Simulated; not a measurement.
# Structure of Cs₃ClO

Cs₃ClO (space group Pnma, No. 62), with a = 9.414 Å, b = 4.367 Å and c = 16.192 Å. This is the relaxed structure, by PBEsol.

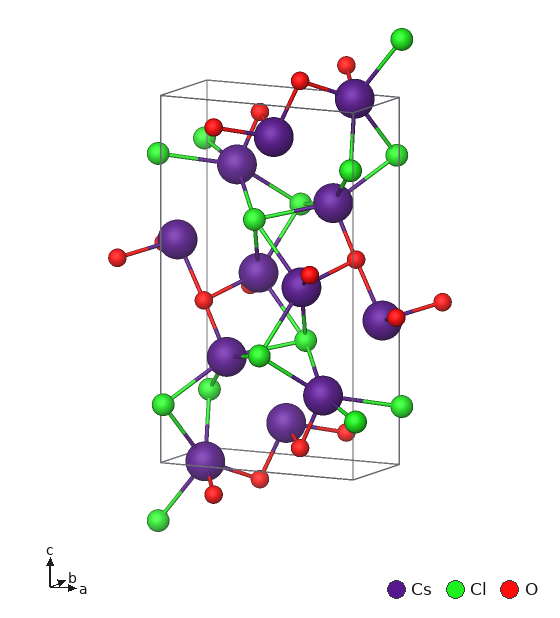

The frame is the conventional cell. Atoms beyond the cell are drawn where they complete the neighbours of those inside.

Of the 12 Cs atoms in the cell, 4 have four Cl and one O neighbours, one at 2.65 Å and four at 3.53–3.54 Å, at the corners of a distorted square pyramid. 4 have three O neighbours, 2.88–2.90 Å away. The other 4 have three Cl and two O neighbours, two at 2.86 Å and three at 3.63–3.64 Å. Each Cl is bound to seven Cs. Each O is bound to six Cs. The bonds link all atoms into one three-dimensional net.

The conventional cell holds 4 formula units in 665.6 Å³, which makes a density of 4.49 g/cm³. The structure is taken as given: this run doesn't tell whether it is the form that the compound takes at room conditions.

The run (cell relaxation, PBEsol, Cs3ClO, 20 atoms, k-mesh 3×6×2, cutoff 420 eV) took 4 min on 4 threads of Arm Neoverse N1, shared host.
